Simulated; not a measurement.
**SiCN (doublet): PBE, BLYP, r2SCAN, B97M-V, PBE0, B3LYP, wB97M-V, B2PLYP over vertical spin and charge gaps, def2-QZVPP**

Aim: run SiCN (doublet) with these functionals over vertical spin and charge gaps, and hold them against the top wave-function level at the same points.

The runs use an electronic-structure code, Gaussian basis; def2-QZVPP, all electrons in the functionals, frozen cores in the correlation of double hybrids and RPA.

The runs, in order: PBE, BLYP, r2SCAN, B97M-V, PBE0, B3LYP, wB97M-V, B2PLYP, at charge 0, doublet; charge 0, quartet; charge 1, singlet; charge 1, triplet.

2 further runs of the same task are left out: 2 set aside as unsound or not needed.

## 1. What is computed

The geometry is a PBE0/def2-TZVP stationary point (not a proven minimum).

3 atoms, charge 0, spin multiplicity 2.

Atoms are counted from 1 here; the program's logs count them from 0.

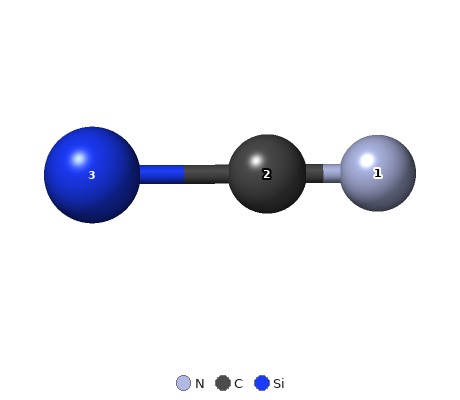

The geometry (nitrogen light blue, carbon dark grey, silicon blue); atoms are numbered from 1 in the order of the file.

No dispersion term is added; B97M-V, wB97M-V hold VV10 nonlocal correlation. B3LYP takes the VWN-RPA correlation.

The geometry shown and the zero of energy belong to the point charge 0, doublet. The yardstick, UCCSD(T), and other wave-function levels (R restricted, U unrestricted, valence and pair active spaces) come from earlier runs.

## 2. PBE, charge 0, doublet

Contents of in.yaml:

```yaml
crystal:
  periodic: [false, false, false]
  atoms:
    - {symbol: N, position_ang: [0.000000, 0.000000, -1.389100]}
    - {symbol: C, position_ang: [0.000000, 0.000000, -0.226600]}
    - {symbol: Si, position_ang: [0.000000, 0.000000, 1.615700]}
basis:
  gaussian: {orbitals: "def2-QZVPP.json"}
magnetization: {spin_polarized: true, initial_magnetization: 1}
hamiltonian: {xc: {name: PBE}}
output: {orbitals: {seedname: orbitals}}
```

Started as:

```bash
dft run in.yaml --threads 1 --pin off --events-out ev --progress --plain --max-ram 2393MiB
```

The log of the run, cut to the lines that bear on the results:

```text
Functional definition: PBE
  name "PBE"
  cite "Perdew, Burke & Ernzerhof, Phys. Rev. Lett. 77, 3865 (1996) doi:10.1103/PhysRevLett.77.3865"
  parent pbe
[...]
691 factors; their error is unknown
[...]
mean field -10396.27270590 eV, -382.0559750952 hartree, gradient 2.8e-5 eV, S^2 0.756450; 1 other end points of the search recorded, 0 dependent functions left out
reference -10396.27274265 eV, -382.0559764457 hartree; 14, 13 occupied and 170, 171 virtual orbitals, 691 factors
Total energy: -10396.27274265 eV, -382.0559764457 hartree
```

It took 6 s on 1 thread of Arm Neoverse V2, shared host; peak memory 0.28 GiB.

From the report: ⟨S²⟩ of the determinant 0.756 (pure doublet: 0.75).

## 3. PBE, charge 0, quartet

Edit in.yaml of step 2 so:

```diff
@@ -8,3 +8,3 @@
   gaussian: {orbitals: "def2-QZVPP.json"}
-magnetization: {spin_polarized: true, initial_magnetization: 1}
+magnetization: {spin_polarized: true, initial_magnetization: 3}
 hamiltonian: {xc: {name: PBE}}
```

Same command.

The log of the run, cut to the lines that bear on the results:

```text
Functional definition: PBE
  name "PBE"
  cite "Perdew, Burke & Ernzerhof, Phys. Rev. Lett. 77, 3865 (1996) doi:10.1103/PhysRevLett.77.3865"
  parent pbe
[...]
691 factors; their error is unknown
[...]
mean field -10394.06559236 eV, -381.9748651685 hartree, gradient 9.5e-6 eV, S^2 3.754203; 3 other end points of the search recorded, 0 dependent functions left out
reference -10394.06563192 eV, -381.9748666223 hartree; 15, 12 occupied and 169, 172 virtual orbitals, 691 factors
Total energy: -10394.06563192 eV, -381.9748666223 hartree
```

Wall time 9 s (1 thread of Arm Neoverse V2, shared host); peak memory 0.3 GiB.

From the report: ⟨S²⟩ of the determinant 3.754 (pure quartet: 3.75).

From charge 0, doublet: +2.207 eV.

## 4. PBE, charge 1, singlet

Edit in.yaml of step 3 so:

```diff
@@ -8,3 +8,4 @@
   gaussian: {orbitals: "def2-QZVPP.json"}
-magnetization: {spin_polarized: true, initial_magnetization: 3}
+total_charge: 1
+magnetization: {spin_polarized: true, initial_magnetization: 0}
 hamiltonian: {xc: {name: PBE}}
```

The command is unchanged.

The log of the run, cut to the lines that bear on the results:

```text
Functional definition: PBE
  name "PBE"
  cite "Perdew, Burke & Ernzerhof, Phys. Rev. Lett. 77, 3865 (1996) doi:10.1103/PhysRevLett.77.3865"
  parent pbe
[...]
691 factors; their error is unknown
[...]
mean field -10387.81499458 eV, -381.7451599368 hartree, gradient 2.8e-5 eV, S^2 0.000000; 2 other end points of the search recorded, 0 dependent functions left out
reference -10387.81503039 eV, -381.7451612528 hartree; 13, 13 occupied and 171, 171 virtual orbitals, 691 factors
Total energy: -10387.81503039 eV, -381.7451612528 hartree
```

It took 9 s on 1 thread of Arm Neoverse V2, shared host; peak memory 0.3 GiB.

From the report: ⟨S²⟩ of the determinant 0.000 (pure singlet: 0.00).

From charge 0, doublet: +8.458 eV.

## 5. PBE, charge 1, triplet

Edit in.yaml of step 4 so:

```diff
@@ -9,3 +9,3 @@
 total_charge: 1
-magnetization: {spin_polarized: true, initial_magnetization: 0}
+magnetization: {spin_polarized: true, initial_magnetization: 2}
 hamiltonian: {xc: {name: PBE}}
```

Launched as before.

The log of the run, cut to the lines that bear on the results:

```text
Functional definition: PBE
  name "PBE"
  cite "Perdew, Burke & Ernzerhof, Phys. Rev. Lett. 77, 3865 (1996) doi:10.1103/PhysRevLett.77.3865"
  parent pbe
[...]
691 factors; their error is unknown
[...]
mean field -10385.16083935 eV, -381.6476215314 hartree, gradient 6.2e-5 eV, S^2 2.005226; 11 other end points of the search recorded, 0 dependent functions left out
reference -10385.16087981 eV, -381.6476230183 hartree; 14, 12 occupied and 170, 172 virtual orbitals, 691 factors
Total energy: -10385.16087981 eV, -381.6476230183 hartree
```

It took 32 s on 1 thread of Arm Neoverse V2, shared host; peak memory 0.36 GiB.

From the report: ⟨S²⟩ of the determinant 2.005 (pure triplet: 2.00).

From charge 0, doublet: +11.112 eV.

## 6. BLYP, charge 0, doublet

Edit in.yaml of step 5 so:

```diff
@@ -8,5 +8,3 @@
   gaussian: {orbitals: "def2-QZVPP.json"}
-total_charge: 1
-magnetization: {spin_polarized: true, initial_magnetization: 2}
-hamiltonian: {xc: {name: PBE}}
-output: {orbitals: {seedname: orbitals}}
+magnetization: {spin_polarized: true, initial_magnetization: 1}
+hamiltonian: {xc: {name: BLYP}}
```

Launched as before.

The log of the run, cut to the lines that bear on the results:

```text
Functional definition: BLYP
  name "BLYP"
  cite "Becke, Phys. Rev. A 38, 3098 (1988) doi:10.1103/PhysRevA.38.3098"
  cite "Lee, Yang & Parr, Phys. Rev. B 37, 785 (1988) doi:10.1103/PhysRevB.37.785"
[...]
691 factors; their error is unknown
[...]
mean field -10403.08606604 eV, -382.3063614621 hartree, gradient 4.0e-5 eV, S^2 0.755094; 1 other end points of the search recorded, 0 dependent functions left out
reference -10403.08633553 eV, -382.3063713657 hartree; 14, 13 occupied and 170, 171 virtual orbitals, 691 factors
Total energy: -10403.08633553 eV, -382.3063713657 hartree
```

Run time: 6.5 s. Hardware: 1 thread of Arm Neoverse V2, shared host; peak memory 0.28 GiB.

From the report: ⟨S²⟩ of the determinant 0.755 (pure doublet: 0.75).

## 7. BLYP, charge 0, quartet

Edit in.yaml of step 6 so:

```diff
@@ -8,3 +8,3 @@
   gaussian: {orbitals: "def2-QZVPP.json"}
-magnetization: {spin_polarized: true, initial_magnetization: 1}
+magnetization: {spin_polarized: true, initial_magnetization: 3}
 hamiltonian: {xc: {name: BLYP}}
```

Launched as before.

The log of the run, cut to the lines that bear on the results:

```text
Functional definition: BLYP
  name "BLYP"
  cite "Becke, Phys. Rev. A 38, 3098 (1988) doi:10.1103/PhysRevA.38.3098"
  cite "Lee, Yang & Parr, Phys. Rev. B 37, 785 (1988) doi:10.1103/PhysRevB.37.785"
[...]
691 factors; their error is unknown
[...]
mean field -10400.57317053 eV, -382.2140142552 hartree, gradient 7.7e-5 eV, S^2 3.754348; 4 other end points of the search recorded, 0 dependent functions left out
reference -10400.57344464 eV, -382.2140243288 hartree; 15, 12 occupied and 169, 172 virtual orbitals, 691 factors
Total energy: -10400.57344464 eV, -382.2140243288 hartree
```

Wall time 12 s (1 thread of Arm Neoverse V2, shared host); peak memory 0.3 GiB.

From the report: ⟨S²⟩ of the determinant 3.754 (pure quartet: 3.75).

From charge 0, doublet: +2.513 eV.

## 8. BLYP, charge 1, singlet

Edit in.yaml of step 7 so:

```diff
@@ -8,3 +8,4 @@
   gaussian: {orbitals: "def2-QZVPP.json"}
-magnetization: {spin_polarized: true, initial_magnetization: 3}
+total_charge: 1
+magnetization: {spin_polarized: true, initial_magnetization: 0}
 hamiltonian: {xc: {name: BLYP}}
```

Same command.

The log of the run, cut to the lines that bear on the results:

```text
Functional definition: BLYP
  name "BLYP"
  cite "Becke, Phys. Rev. A 38, 3098 (1988) doi:10.1103/PhysRevA.38.3098"
  cite "Lee, Yang & Parr, Phys. Rev. B 37, 785 (1988) doi:10.1103/PhysRevB.37.785"
[...]
691 factors; their error is unknown
[...]
mean field -10394.84358049 eV, -382.0034557051 hartree, gradient 6.3e-5 eV, S^2 0.000000; 2 other end points of the search recorded, 0 dependent functions left out
reference -10394.84385857 eV, -382.0034659243 hartree; 13, 13 occupied and 171, 171 virtual orbitals, 691 factors
Total energy: -10394.84385857 eV, -382.0034659243 hartree
```

It took 11 s on 1 thread of Arm Neoverse V2, shared host; peak memory 0.3 GiB.

From the report: ⟨S²⟩ of the determinant 0.000 (pure singlet: 0.00).

From charge 0, doublet: +8.242 eV.

## 9. BLYP, charge 1, triplet

Edit in.yaml of step 8 so:

```diff
@@ -9,3 +9,3 @@
 total_charge: 1
-magnetization: {spin_polarized: true, initial_magnetization: 0}
+magnetization: {spin_polarized: true, initial_magnetization: 2}
 hamiltonian: {xc: {name: BLYP}}
```

The command is unchanged.

The log of the run, cut to the lines that bear on the results:

```text
Functional definition: BLYP
  name "BLYP"
  cite "Becke, Phys. Rev. A 38, 3098 (1988) doi:10.1103/PhysRevA.38.3098"
  cite "Lee, Yang & Parr, Phys. Rev. B 37, 785 (1988) doi:10.1103/PhysRevB.37.785"
[...]
691 factors; their error is unknown
[...]
mean field -10392.01253421 eV, -381.8994166731 hartree, gradient 2.1e-5 eV, S^2 2.004766; 13 other end points of the search recorded, 0 dependent functions left out
reference -10392.01281068 eV, -381.8994268332 hartree; 14, 12 occupied and 170, 172 virtual orbitals, 691 factors
Total energy: -10392.01281068 eV, -381.8994268332 hartree
```

It took 39 s on 1 thread of Arm Neoverse V2, shared host; peak memory 0.39 GiB.

From the report: ⟨S²⟩ of the determinant 2.005 (pure triplet: 2.00).

From charge 0, doublet: +11.074 eV.

## 10. r2SCAN, charge 0, doublet

Edit in.yaml of step 9 so:

```diff
@@ -8,4 +8,3 @@
   gaussian: {orbitals: "def2-QZVPP.json"}
-total_charge: 1
-magnetization: {spin_polarized: true, initial_magnetization: 2}
-hamiltonian: {xc: {name: BLYP}}
+magnetization: {spin_polarized: true, initial_magnetization: 1}
+hamiltonian: {xc: {name: r2SCAN}}
```

The command is unchanged.

The log of the run, cut to the lines that bear on the results:

```text
Functional definition: r2SCAN
  name "r2SCAN"
  cite "Furness, Kaplan, Ning, Perdew & Sun, J. Phys. Chem. Lett. 11, 8208 (2020) doi:10.1021/acs.jpclett.0c02405"
  cite "Furness, Kaplan, Ning, Perdew & Sun, J. Phys. Chem. Lett. 11, 9248 (2020) doi:10.1021/acs.jpclett.0c03077"
  parent r2scan
[...]
691 factors; their error is unknown
[...]
mean field -10400.91351406 eV, -382.2265216493 hartree, gradient 4.6e-5 eV, S^2 0.764866; 2 other end points of the search recorded, 0 dependent functions left out
reference -10400.91352877 eV, -382.2265221897 hartree; 14, 13 occupied and 170, 171 virtual orbitals, 691 factors
Total energy: -10400.91352877 eV, -382.2265221897 hartree
```

Wall time 17 s (1 thread of Arm Neoverse V2, shared host); peak memory 0.32 GiB.

From the report: ⟨S²⟩ of the determinant 0.765 (pure doublet: 0.75).

## 11. r2SCAN, charge 0, quartet

Edit in.yaml of step 10 so:

```diff
@@ -8,3 +8,3 @@
   gaussian: {orbitals: "def2-QZVPP.json"}
-magnetization: {spin_polarized: true, initial_magnetization: 1}
+magnetization: {spin_polarized: true, initial_magnetization: 3}
 hamiltonian: {xc: {name: r2SCAN}}
```

The command is unchanged.

The log of the run, cut to the lines that bear on the results:

```text
Functional definition: r2SCAN
  name "r2SCAN"
  cite "Furness, Kaplan, Ning, Perdew & Sun, J. Phys. Chem. Lett. 11, 8208 (2020) doi:10.1021/acs.jpclett.0c02405"
  cite "Furness, Kaplan, Ning, Perdew & Sun, J. Phys. Chem. Lett. 11, 9248 (2020) doi:10.1021/acs.jpclett.0c03077"
  parent r2scan
[...]
691 factors; their error is unknown
[...]
mean field -10398.93913674 eV, -382.1539646213 hartree, gradient 3.5e-5 eV, S^2 3.760585; 0 other end points of the search recorded, 0 dependent functions left out
reference -10398.93915237 eV, -382.1539651956 hartree; 15, 12 occupied and 169, 172 virtual orbitals, 691 factors
Total energy: -10398.93915237 eV, -382.1539651956 hartree
```

Run time: 10 s. Hardware: 1 thread of Arm Neoverse V2, shared host.

From the report: ⟨S²⟩ of the determinant 3.761 (pure quartet: 3.75).

From charge 0, doublet: +1.974 eV.

## 12. r2SCAN, charge 1, singlet

Edit in.yaml of step 11 so:

```diff
@@ -8,3 +8,4 @@
   gaussian: {orbitals: "def2-QZVPP.json"}
-magnetization: {spin_polarized: true, initial_magnetization: 3}
+total_charge: 1
+magnetization: {spin_polarized: true, initial_magnetization: 0}
 hamiltonian: {xc: {name: r2SCAN}}
```

Launched as before.

The log of the run, cut to the lines that bear on the results:

```text
Functional definition: r2SCAN
  name "r2SCAN"
  cite "Furness, Kaplan, Ning, Perdew & Sun, J. Phys. Chem. Lett. 11, 8208 (2020) doi:10.1021/acs.jpclett.0c02405"
  cite "Furness, Kaplan, Ning, Perdew & Sun, J. Phys. Chem. Lett. 11, 9248 (2020) doi:10.1021/acs.jpclett.0c03077"
  parent r2scan
[...]
691 factors; their error is unknown
[...]
mean field -10392.27098549 eV, -381.9089145826 hartree, gradient 2.4e-5 eV, S^2 0.000000; 1 other end points of the search recorded, 0 dependent functions left out
reference -10392.27099876 eV, -381.9089150701 hartree; 13, 13 occupied and 171, 171 virtual orbitals, 691 factors
Total energy: -10392.27099876 eV, -381.9089150701 hartree
```

Run time: 10 s. Hardware: 1 thread of Arm Neoverse V2, shared host.

From the report: ⟨S²⟩ of the determinant 0.000 (pure singlet: 0.00).

From charge 0, doublet: +8.643 eV.

## 13. r2SCAN, charge 1, triplet

Edit in.yaml of step 12 so:

```diff
@@ -9,3 +9,3 @@
 total_charge: 1
-magnetization: {spin_polarized: true, initial_magnetization: 0}
+magnetization: {spin_polarized: true, initial_magnetization: 2}
 hamiltonian: {xc: {name: r2SCAN}}
```

Launched as before.

The log of the run, cut to the lines that bear on the results:

```text
Functional definition: r2SCAN
  name "r2SCAN"
  cite "Furness, Kaplan, Ning, Perdew & Sun, J. Phys. Chem. Lett. 11, 8208 (2020) doi:10.1021/acs.jpclett.0c02405"
  cite "Furness, Kaplan, Ning, Perdew & Sun, J. Phys. Chem. Lett. 11, 9248 (2020) doi:10.1021/acs.jpclett.0c03077"
  parent r2scan
[...]
691 factors; their error is unknown
[...]
mean field -10389.75359042 eV, -381.8164020202 hartree, gradient 3.8e-5 eV, S^2 2.010197; 11 other end points of the search recorded, 0 dependent functions left out
reference -10389.75360566 eV, -381.8164025800 hartree; 14, 12 occupied and 170, 172 virtual orbitals, 691 factors
Total energy: -10389.75360566 eV, -381.8164025800 hartree
```

Wall time 69 s (1 thread of Arm Neoverse V2, shared host); peak memory 0.45 GiB.

From the report: ⟨S²⟩ of the determinant 2.010 (pure triplet: 2.00).

From charge 0, doublet: +11.160 eV.

## 14. B97M-V, charge 0, doublet

Edit in.yaml of step 13 so:

```diff
@@ -8,4 +8,3 @@
   gaussian: {orbitals: "def2-QZVPP.json"}
-total_charge: 1
-magnetization: {spin_polarized: true, initial_magnetization: 2}
-hamiltonian: {xc: {name: r2SCAN}}
+magnetization: {spin_polarized: true, initial_magnetization: 1}
+hamiltonian: {xc: {name: B97M-V}}
```

The command is unchanged.

The log of the run, cut to the lines that bear on the results:

```text
Functional definition: B97M-V
  name "B97M-V"
  cite "Mardirossian & Head-Gordon, J. Chem. Phys. 142, 074111 (2015) doi:10.1063/1.4907719"
  cite "Becke, J. Chem. Phys. 107, 8554 (1997) doi:10.1063/1.475007"
  cite "Vydrov & Van Voorhis, J. Chem. Phys. 133, 244103 (2010) doi:10.1063/1.3521275"
  # Of w^i u^j: cxij and so on, Table III.
[...]
  gx(w, u) = cx00 + cx01*u + cx02*u^2 + (cx10 + cx11*u)*w
[...]
  gos(w, u) = cos00 + cos01*u + cos03*u^3 + cos10*w + cos32*w^3*u^2
[...]
      + integral(e_c_pw_mod_opposite_spin*gos(b97_w_opposite, b97_u_opposite)) + vv10(b, c)
691 factors; their error is unknown
[...]
mean field -10400.87712729 eV, -382.2251844601 hartree, gradient 5.3e-5 eV, S^2 0.757557; 1 other end points of the search recorded, 0 dependent functions left out
reference -10400.87717928 eV, -382.2251863707 hartree; 14, 13 occupied and 170, 171 virtual orbitals, 691 factors
Total energy: -10400.87717928 eV, -382.2251863707 hartree
```

Wall time 22 s (1 thread of Arm Neoverse V2, shared host); peak memory 0.37 GiB.

From the report: ⟨S²⟩ of the determinant 0.758 (pure doublet: 0.75).

(Continued in part 2 of 3.)
